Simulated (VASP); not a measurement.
Run report: Sc$_{2}$Si$_{2}$O$_{7}$, dielectric calculation (part 1 of 2)

- system: Sc$_{2}$Si$_{2}$O$_{7}$ (C2/m, 11 atoms in the cell)
- method: Kohn-Sham DFT of a periodic cell, PBE, VASP PAW PBE potentials, recommended, no spin polarisation (VASP 6.6.1)

The structure derives from an entry of the Crystallography Open Database. It belongs to a series of runs on one base structure; here: grid = ENCUT=400 k=4x4x4 EDIFF=1e-08 PREC=Accurate LREAL=False SIGMA=0.01.

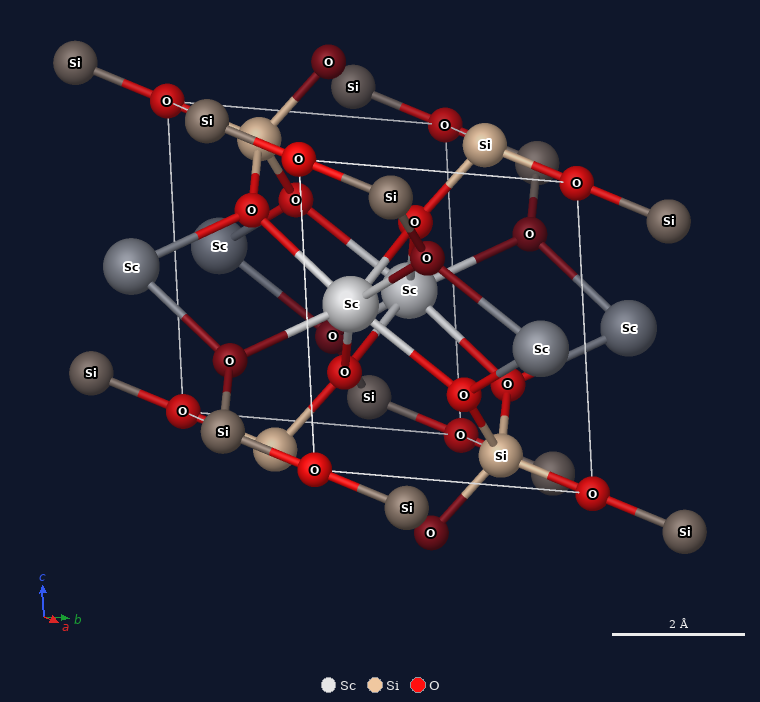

**Figure 1.** The input geometry (ball-and-stick view of the cell of the calculation, seen slightly off an axis; neighbours outside the cell are drawn fainter). Near neighbours in the crystal (not all of them lie inside the picture): Sc has 6 O at 2.14 to 2.21 Å; Si has 4 O at 1.55 to 1.65 Å; O has 2 Sc at 2.14 to 2.21 Å and 1 Si at 1.62 to 1.65 Å; O has 2 Si at 1.55 Å.

## INCAR
```
SYSTEM = Sc2Si2O7
PREC = Accurate ; ENCUT = 400
EDIFF = 1E-8 ; ISMEAR = 0
SIGMA = 0.01 ; LREAL = .False.
LASPH = .True. ; NELM = 100
ALGO = Normal ; ISIF = 2
LWAVE = .False. ; LCHARG = .False.
GGA = PE ; LEPSILON = .True.
```

## KPOINTS
```
regular mesh
0
Gamma
  4 4 4
  0 0 0
```

## POSCAR
```
Sc2Si2O7
1.0
    3.2800000000     -4.2900000000      0.0000000000
    3.2800000000      4.2900000000      0.0000000000
   -1.0767443201      0.0000000000      4.6160829357
Sc Si O
2 2 7
Direct
    0.3000000000      0.7000000000      0.5000000000
    0.7000000000      0.3000000000      0.5000000000
    0.7780000000      0.7780000000      0.0640000000
    0.2220000000      0.2220000000      0.9360000000
    0.4000000000      0.1000000000      0.7310000000
    0.9000000000      0.6000000000      0.2690000000
    0.6000000000      0.9000000000      0.2690000000
    0.1000000000      0.4000000000      0.7310000000
    0.5970000000      0.5970000000      0.7670000000
    0.4030000000      0.4030000000      0.2330000000
    0.0000000000      0.0000000000      0.0000000000
```

Launch command:
```bash
cat potpaw_PBE.64/Sc_sv/POTCAR potpaw_PBE.64/Si/POTCAR potpaw_PBE.64/O/POTCAR > POTCAR
mpirun -np 1 vasp_std > vasp.out
```

## OSZICAR
```
N       E                     dE             d eps       ncg     rms          rms(c)
DAV:   1     0.105612767204E+04    0.10561E+04   -0.29592E+04  2064   0.141E+03
DAV:   2     0.115387787891E+03   -0.94074E+03   -0.92517E+03  2184   0.528E+02
DAV:   3    -0.975514147142E+02   -0.21294E+03   -0.20732E+03  3282   0.214E+02
DAV:   4    -0.110079877018E+03   -0.12528E+02   -0.12504E+02  3224   0.639E+01
DAV:   5    -0.110259147882E+03   -0.17927E+00   -0.17899E+00  3352   0.938E+00    0.290E+01
DAV:   6    -0.917970265723E+02    0.18462E+02   -0.82812E+01  2992   0.641E+01    0.120E+01
DAV:   7    -0.921459525123E+02   -0.34893E+00   -0.73629E+00  3360   0.181E+01    0.633E+00
DAV:   8    -0.920904138241E+02    0.55539E-01   -0.15821E+00  2664   0.618E+00    0.189E+00
DAV:   9    -0.920360663768E+02    0.54347E-01   -0.50291E-01  3064   0.458E+00    0.573E-01
DAV:  10    -0.920344445414E+02    0.16218E-02   -0.68407E-02  3064   0.236E+00    0.331E-01
[... 134 further cycles ...]
RMM:   9    -0.955065820658E+00   -0.57442E-03    0.89105E-06  3967   0.286E-02    0.486E-03
RMM:  10    -0.954895331131E+00    0.17049E-03   -0.24194E-05  4021   0.153E-02    0.250E-03
RMM:  11    -0.955015523086E+00   -0.12019E-03    0.22878E-05  3881   0.757E-03    0.399E-04
RMM:  12    -0.954996737113E+00    0.18786E-04    0.28564E-05  3918   0.461E-03    0.613E-04
RMM:  13    -0.955018650392E+00   -0.21913E-04    0.23417E-05  4010   0.423E-03    0.112E-04
RMM:  14    -0.955013194323E+00    0.54561E-05    0.25228E-05  3986   0.419E-03    0.624E-05
RMM:  15    -0.955015789683E+00   -0.25954E-05    0.18488E-05  3911   0.424E-03    0.491E-05
RMM:  16    -0.955016437266E+00   -0.64758E-06    0.79210E-06  4054   0.430E-03    0.369E-05
RMM:  17    -0.955015399367E+00    0.10379E-05    0.19173E-05  3966   0.436E-03    0.174E-05
RMM:  18    -0.955015278617E+00    0.12075E-06    0.20924E-05  3869   0.439E-03    0.600E-06
```

## Parts of OUTCAR
```
SYSTEM = Sc2Si2O7
   PREC = Accurate
   ENCUT = 400
   EDIFF = 1E-8
   ISMEAR = 0
   LREAL = .False.
   LASPH = .True.
   NELM = 100
   ISIF = 2
   GGA = PE
   LEPSILON = .True.

 Found     24 irreducible k-points:

 Following reciprocal coordinates:
            Coordinates               Weight
  0.000000  0.000000  0.000000      1.000000
  0.250000  0.000000 -0.000000      4.000000
  0.500000  0.000000 -0.000000      2.000000
  0.250000  0.250000 -0.000000      2.000000
  0.500000  0.250000 -0.000000      4.000000
 -0.250000  0.250000  0.000000      2.000000
   k-points           NKPTS =     24   k-points in BZ     NKDIM =     24   number of bands    NBANDS=     43
   number of dos      NEDOS =    301   number of ions     NIONS =     11
   total plane-waves  NPLWV =  41472
   dimension x,y,z NGX =    36 NGY =   36 NGZ =   32
   dimension x,y,z NGXF=    72 NGYF=   72 NGZF=   64
   ions per type =               2   2   7
   NGX,Y,Z   is equivalent  to a cutoff of  11.08, 11.08, 11.22 a.u.
   NGXF,Y,Z  is equivalent  to a cutoff of  22.17, 22.17, 22.45 a.u.
 SYSTEM =  Sc2Si2O7
   PREC   = accura    normal or accurate (medium, high low for compatibility)
   ISTART =      0    job   : 0-new  1-cont  2-samecut
   ICHARG =      2    charge: 1-file 2-atom 10-const
   ISPIN  =      1    spin polarized calculation?
   LNONCOLLINEAR =      F non collinear calculations
   LSORBIT =      F    spin-orbit coupling
   LASPH  =      T    aspherical Exc in radial PAW
   ENCUT  =  400.0 eV  29.40 Ry    5.42 a.u.   8.81  8.81  7.73*2*pi/ulx,y,z
   NELM   =    100;   NELMIN=  2; NELMDL= -5     # of ELM steps
   EDIFF  = 0.1E-07   stopping-criterion for ELM
   LREAL  =      F    real-space projection
   EDIFFG = 0.1E-06   stopping-criterion for IOM
   NSW    =      0    number of steps for IOM
   IBRION =     -1    ionic relax: 0-MD 1-quasi-New 2-CG
   NFREE  =      0    steps in history (QN), initial steepest desc. (CG)
   ISIF   =      2    stress and relaxation
   ISYM   =      2    0-nonsym 1-usesym 2-fastsym
   POTIM  = 0.5000    time-step for ionic-motion
   TEBEG  =    0.0;   TEEND  =   0.0 temperature during run
   PSTRESS=    0.0 pullay stress
   NELECT =      72.0000    total number of electrons
   NUPDOWN=      -1.0000    fix difference up-down
   EMIN   =  10.00;   EMAX   =-10.00  energy-range for DOS
   EFERMI =   0.00;   METHOD = LEGACY
   ISMEAR =     0;   SIGMA  =   0.01  broadening in eV -4-tet -1-fermi 0-gaus
   EFERMI_NEDOS =   21; number of points for ismear=-14 and -15
   IALGO  =     38    algorithm
   IMIX   =      4    mixing-type and parameters
     AMIX     =   0.40;   BMIX     =  1.00
     AMIX_MAG =   1.60;   BMIX_MAG =  1.00
  volume/ion in A,a.u.               =      11.81        79.70
  Fermi-wavevector in a.u.,A,eV,Ry     =   1.344748  2.541204 24.604040  1.808346
  Thomas-Fermi vector in A             =   2.472716
   LORBIT       =      0    0 simple, 1 ext, 2 COOP (PROOUT), +10 PAW based schemes
   GGA     = PE    functional components
   LHFCALC =     F    Hartree Fock is set to
   AEXX    =    0.0000 exact exchange contribution
   IVDW    =     0    specifies the selected vdW correction
   LEPSILON=     T    determine dielectric tensor
   LRPA    =     F    only Hartree local field effects (RPA)
 non-spin polarized calculation
 Gauss-broadening in eV      SIGMA  =   0.01
  energy-cutoff  :      400.00
  volume of cell :      129.91
 maximum number of plane-waves:      2378
   NGX = 17   NGY = 17   NGZ = 15

--------------------------------------- Ionic step        1  -------------------------------------------

 number of electron      72.0000021 magnetization

 E-fermi :   2.7393     XC(G=0): -10.2774     alpha+bet :-11.7299

 val. band max:        2.6679307099   @ k =   0.0000   0.0000   0.5000
 cond. band min:       6.7963400614   @ k =   0.5000   0.5000  -0.0000
 fundamental gap:      4.1284093516
 Fermi energy:         2.7393311347

 k-point     1 :       0.0000    0.0000    0.0000
  band No.  band energies     occupation
      1     -45.3014      2.00000
      2     -45.2789      2.00000
      3     -24.0106      2.00000
      4     -23.9871      2.00000
      5     -23.9867      2.00000
      6     -23.9073      2.00000
      7     -23.8714      2.00000
      8     -23.7941      2.00000
      9     -17.1333      2.00000
     10     -15.1735      2.00000
     11     -14.7804      2.00000
     12     -13.9598      2.00000
     13     -13.8664      2.00000
     14     -13.8152      2.00000
     15     -13.7619      2.00000
     16      -5.7744      2.00000
     17      -3.2610      2.00000
     18      -2.0962      2.00000
     19      -1.8978      2.00000
     20      -1.8770      2.00000
     21      -1.4444      2.00000
     22      -1.1007      2.00000
     23      -0.9590      2.00000
     24      -0.7623      2.00000
     25       0.2637      2.00000
     26       0.2746      2.00000
     27       0.3646      2.00000
     28       0.6781      2.00000
     29       0.7143      2.00000
     30       1.0160      2.00000
     31       1.6733      2.00000
     32       1.8159      2.00000
     33       1.9287      2.00000
     34       2.1286      2.00000
     35       2.3176      2.00000
     36       2.5802      2.00000
     37       7.0091      0.00000
     38       7.0782      0.00000
     39       7.4608      0.00000
     40       7.5434      0.00000
     41       7.5671      0.00000
     42       7.8141      0.00000
     43       8.1947      0.00000

 k-point     2 :       0.2500    0.0000   -0.0000
  band No.  band energies     occupation
      1     -45.2985      2.00000
      2     -45.2818      2.00000
      3     -24.0030      2.00000
      4     -23.9836      2.00000
      5     -23.9727      2.00000
      6     -23.9158      2.00000
      7     -23.8646      2.00000
      8     -23.8214      2.00000
      9     -17.0891      2.00000
     10     -15.3118      2.00000
     11     -14.5980      2.00000
     12     -14.0131      2.00000
     13     -13.8921      2.00000
     14     -13.8260      2.00000
     15     -13.7721      2.00000
     16      -5.8394      2.00000
     17      -3.0476      2.00000
     18      -2.1626      2.00000
     19      -1.9287      2.00000
     20      -1.8634      2.00000
     21      -1.3396      2.00000
     22      -1.1393      2.00000
     23      -0.7648      2.00000
     24      -0.4603      2.00000
     25       0.0352      2.00000
     26       0.2254      2.00000
     27       0.3342      2.00000
     28       0.5064      2.00000
     29       0.7446      2.00000
     30       1.1094      2.00000
     31       1.4400      2.00000
     32       1.7872      2.00000
     33       1.8226      2.00000
     34       2.1540      2.00000
     35       2.2020      2.00000
     36       2.5341      2.00000
     37       7.0257      0.00000
     38       7.1803      0.00000
     39       7.3547      0.00000
     40       7.5115      0.00000
     41       7.6937      0.00000
     42       7.7590      0.00000
     43       8.5946      0.00000

 k-point     3 :       0.5000    0.0000   -0.0000
  band No.  band energies     occupation
      1     -45.2937      2.00000
      2     -45.2866      2.00000
      3     -24.0108      2.00000
      4     -23.9676      2.00000
      5     -23.9287      2.00000
      6     -23.9268      2.00000
      7     -23.8879      2.00000
      8     -23.8433      2.00000
      9     -17.0433      2.00000
     10     -15.3999      2.00000
     11     -14.4681      2.00000
     12     -14.0606      2.00000
     13     -13.9297      2.00000
     14     -13.8308      2.00000
     15     -13.7826      2.00000
     16      -5.9066      2.00000
     17      -2.6234      2.00000
     18      -2.4451      2.00000
     19      -2.0452      2.00000
     20      -1.8311      2.00000
     21      -1.2781      2.00000
     22      -0.6129      2.00000
     23      -0.5675      2.00000
     24      -0.2987      2.00000
     25      -0.2759      2.00000
     26       0.0193      2.00000
     27       0.0226      2.00000
     28       0.4445      2.00000
     29       0.8941      2.00000
     30       0.9943      2.00000
     31       1.4835      2.00000
     32       1.7215      2.00000
     33       1.8128      2.00000
     34       1.9468      2.00000
     35       2.2474      2.00000
     36       2.4294      2.00000
     37       6.9877      0.00000
     38       7.1161      0.00000
     39       7.3013      0.00000
     40       7.5721      0.00000
     41       7.7591      0.00000
     42       7.8256      0.00000
     43       8.7771      0.00000

 k-point     4 :       0.2500    0.2500   -0.0000
  band No.  band energies     occupation
      1     -45.2937      2.00000
      2     -45.2865      2.00000
      3     -24.0146      2.00000
      4     -23.9605      2.00000
      5     -23.9428      2.00000
      6     -23.9067      2.00000
      7     -23.8993      2.00000
      8     -23.8411      2.00000
      9     -17.0441      2.00000
     10     -15.4017      2.00000
     11     -14.4464      2.00000
     12     -14.0126      2.00000
     13     -13.9785      2.00000
     14     -13.9152      2.00000
     15     -13.7143      2.00000
     16      -5.9066      2.00000
     17      -2.7576      2.00000
     18      -2.2628      2.00000
     19      -1.9708      2.00000
     20      -1.8816      2.00000
     21      -1.2090      2.00000
     22      -0.7108      2.00000
     23      -0.6455      2.00000
     24      -0.4590      2.00000
     25      -0.3106      2.00000
     26       0.0639      2.00000
     27       0.1642      2.00000
     28       0.5911      2.00000
     29       0.9093      2.00000
     30       1.0675      2.00000
     31       1.2036      2.00000
     32       1.4562      2.00000
     33       2.0418      2.00000
     34       2.1260      2.00000
     35       2.2339      2.00000
     36       2.4106      2.00000
     37       7.0470      0.00000
     38       7.2242      0.00000
     39       7.3594      0.00000
     40       7.4662      0.00000
     41       7.6906      0.00000
     42       7.7396      0.00000
     43       8.7778      0.00000
```

The VASP run behind this (11 atoms in its input) took 12 min (wall time) on one MPI rank of AMD EPYC 9R45 (Zen 5). The host was shared with other jobs.
